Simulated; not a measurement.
**Collinear magnetic orders of EuMg2Sb2**

Does EuMg2Sb2 prefer parallel or opposed moments?

Method: PBEsol with U = 6 eV on Eu f; plane-wave spin-polarised DFT, collinear, default PAW files, self-consistent single point.

The experiments to compare with:

“A-type antiferromagnetic order in semiconducting EuMg2Sb2 single crystals” (2022, arxiv:2204.05261) reports for EuMg2Sb2, trigonal CaAl2Si2-type, by isothermal magnetization up to 5.5 T (flux-grown single crystal, 1.8 K): moment (saturation moment per Eu, both field directions) 7 ± 0.5 μB [field-induced saturation moment above the critical fields, not the zero-field ordered …].

Report form: the programs' logs are mostly left out.

## 1. The starting structure

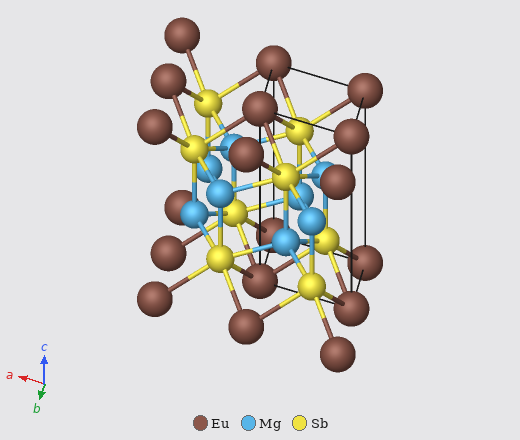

The starting structure, seen from a free direction (europium brown, magnesium blue, antimony yellow). 2×2×1 cells are drawn. Bonds to atoms that aren't drawn are left out. Some periodic images of atoms are drawn too.

## 2. Start 1: ferro +

A self-consistent run from these starting moments shows which magnetic state they lead to.

All moments start parallel, the simplest order.

Input file input.yaml:

```yaml
crystal:
  lattice:
    - [4.695, 0.0, 0.0]
    - [-2.3475, 4.0659892708, 0.0]
    - [0.0, 0.0, 7.724]
  atoms:
    - { symbol: Eu, position: [0.0, 0.0, 0.0], spin: 7.0 }
    - { symbol: Mg, position: [0.3333333333, 0.6666666667, 0.6308] }
    - { symbol: Mg, position: [0.6666666667, 0.3333333333, 0.3692] }
    - { symbol: Sb, position: [0.6666666667, 0.3333333333, 0.7471] }
    - { symbol: Sb, position: [0.3333333333, 0.6666666667, 0.2529] }
magnetization:
  spin_polarized: true
kpoints:
  mp_grid: { grid: [10, 10, 6] }
hamiltonian:
  xc: pbesol
  hubbard:
    sites: [{ species: Eu, l: f, u_eff: 6.0 }]
    projectors: ortho-atomic
scf:
  occupations: { method: fermi_dirac, width: 0.1 }
  lower_state_search: "off"
checkpoint:
  write: ground.run
  compress: false
  write_wavefunctions: false
  write_every: 100000
```

Command:

```bash
> dft run input.yaml --threads 4 --pin off --max-ram 8192MiB --backend cpu --events-out ev --progress --plain --runs-dir out
```

Wall time 24 s (4 threads of Arm Neoverse V1, shared host); peak memory 1.1 GiB; 87 s of CPU time.

Site moment by atom:

```csv
atom,site moment (μB)
Eu1,6.95
Mg2,-0.01
Mg3,-0.01
Sb4,-0.02
Sb5,-0.02
```

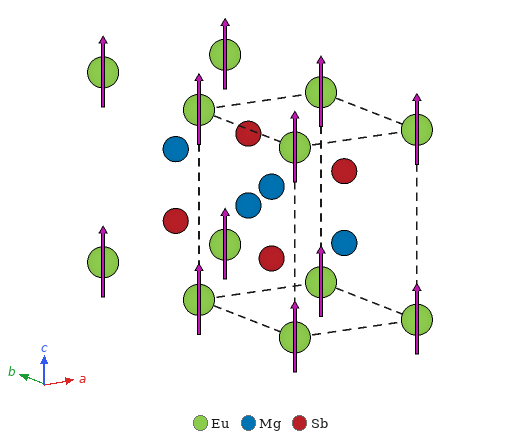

Site moment as arrows, the longest 6.95 μB. Up and down stand for the sign. Arrows give size and sign along the axis of quantisation, drawn up and down the page. 1×2×1 cells are drawn. Some periodic images of atoms are drawn too.

The run ends ferromagnetic, with moments up to 6.95 μB.

## 3. Start 2: antiferro q=(0,1/2,0) +−

Wavevectors q are in fractions of the reciprocal vectors of the first cell as typed.

Now an order with opposed moments, at the same cutoff and smearing.

The cell is doubled to 10 atoms to hold this order.

input.yaml, the sections that differ from step 2:

```yaml
crystal:
  lattice:
    - [4.695, 0.0, 0.0]
    - [-4.695, 8.1319785416, 0.0]
    - [0.0, 0.0, 7.724]
  atoms:
    - { symbol: Eu, position: [0.0, 0.0, 0.0], spin: 7.0 }
    - { symbol: Eu, position: [0.0, 0.5, 0.0], spin: -7.0 }
    - { symbol: Mg, position: [0.3333333333, 0.3333333334, 0.6308] }
    - { symbol: Mg, position: [0.3333333333, 0.8333333333, 0.6308] }
    - { symbol: Mg, position: [0.6666666667, 0.1666666666, 0.3692] }
    - { symbol: Mg, position: [0.6666666667, 0.6666666666, 0.3692] }
    - { symbol: Sb, position: [0.6666666667, 0.1666666666, 0.7471] }
    - { symbol: Sb, position: [0.6666666667, 0.6666666666, 0.7471] }
    - { symbol: Sb, position: [0.3333333333, 0.3333333334, 0.2529] }
    - { symbol: Sb, position: [0.3333333333, 0.8333333333, 0.2529] }
kpoints:
  mp_grid: { grid: [10, 5, 6] }
output:
  write_density: true
  write_potential: true
  elf: true
  volumetric_format: npy
# magnetization, hamiltonian, scf, checkpoint: as in step 2
```

It took 2.3 min on 4 threads; peak memory 3.9 GiB.

Site moment by atom:

```csv
atom,site moment (μB)
Eu1,6.95
Eu2,-6.95
Mg3,0.00
Mg4,0.00
Mg5,0.00
Mg6,0.00
Sb7,0.00
Sb8,0.00
Sb9,0.00
Sb10,0.00
```

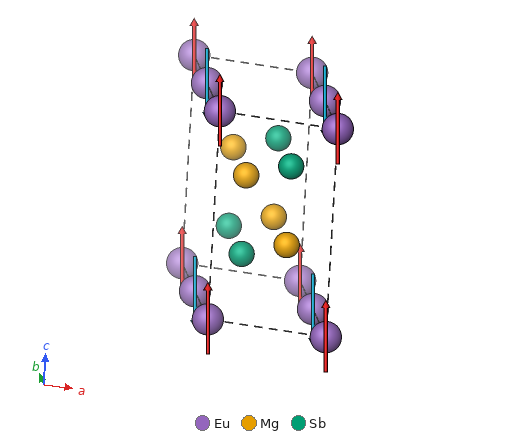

Site moment as arrows, the longest 6.95 μB. Up and down stand for the sign. Arrows give size and sign along the axis of quantisation, drawn up and down the page. The two directions have two colours. Some periodic images of atoms are drawn too.

The run ends antiferromagnetic, with moments up to 6.95 μB, 0.0650 meV an atom above the first run in free energy.

## 4. Energies of the orders

Lowest of the starts tried; no proof of the ground state. Ranking, by row:

```csv
typed order,final state,order kept,energy over the lowest (meV an atom),energy (meV a magnetic atom),largest moment (μB),net moment (μB a cell),atoms
ferro +,ferromagnetic,yes,0,0,6.949,7,5
"antiferro q=(0,1/2,0) +-",antiferromagnetic,yes,0.065,0.325,6.952,0,10
```

## 5. Outcome

* lowest state found: ferromagnetic (typed ferro +)
* largest site moment in that state: 6.95 μB
* net moment a cell in that state: 7 μB
* next state: antiferromagnetic, 0.325 meV a magnetic atom higher

What this shows: Of the runs that finished, the ferromagnetic state from the start «ferro +» lies lowest, with moments up to 6.95 μB, 0.32 meV a magnetic atom below the next, an antiferromagnetic state. The two lowest states lie so close that the mesh, the functional or spin–orbit coupling could swap them. The moments on Eu change by no more than 1 % between the orders, so they keep their size. These are free energies at a smearing of 0.1 eV; extrapolated to zero width the step to the next state is 0.140 meV a magnetic atom.

What this leaves open: Only 2 distinct end states were reached, which is no proof of the ground state: further patterns and wavevectors are not in the ranking. Computed site moments are spin alone, and a bulk measurement is set against the net moment of the parallel state; measured ones hold the orbital part as well. The cell is a database entry; whether it is the phase that this substance takes at low temperature was not checked, so the results belong to this structure alone. The program's own search for lower states was off in the run that this rests on. The 4f shell is half filled, so it carries no orbital moment to first order.

Computed beside measured:

| quantity | measured | PBEsol with U = 6 eV on Eu f |
| --- | --- | --- |
| moment (net of the parallel state, a Eu) (μB) | 7 | 7.00 (+0.0 %) |

Measured values from arxiv:2204.05261 (2022).

Verdict: The moment matches within 0.05 %. No cell relaxation is part of this session.

[Logs and program files are shortened in this print: banners, set-up blocks, solver, clock and traceback lines can be left out without a mark of their own.]

[Logs are printed without paths, hosts, clocks, repeated set-up lines and the standing remarks that a program may print on its own settings, such as how far it seeks lower states.]

[Hosts, paths, dates, database ids (printed as entryN), source tags and the programs' standing remarks are cut or masked in the printed files.]

[Where a cell is said to come from a database of computed structures, the database is the Materials Project.]
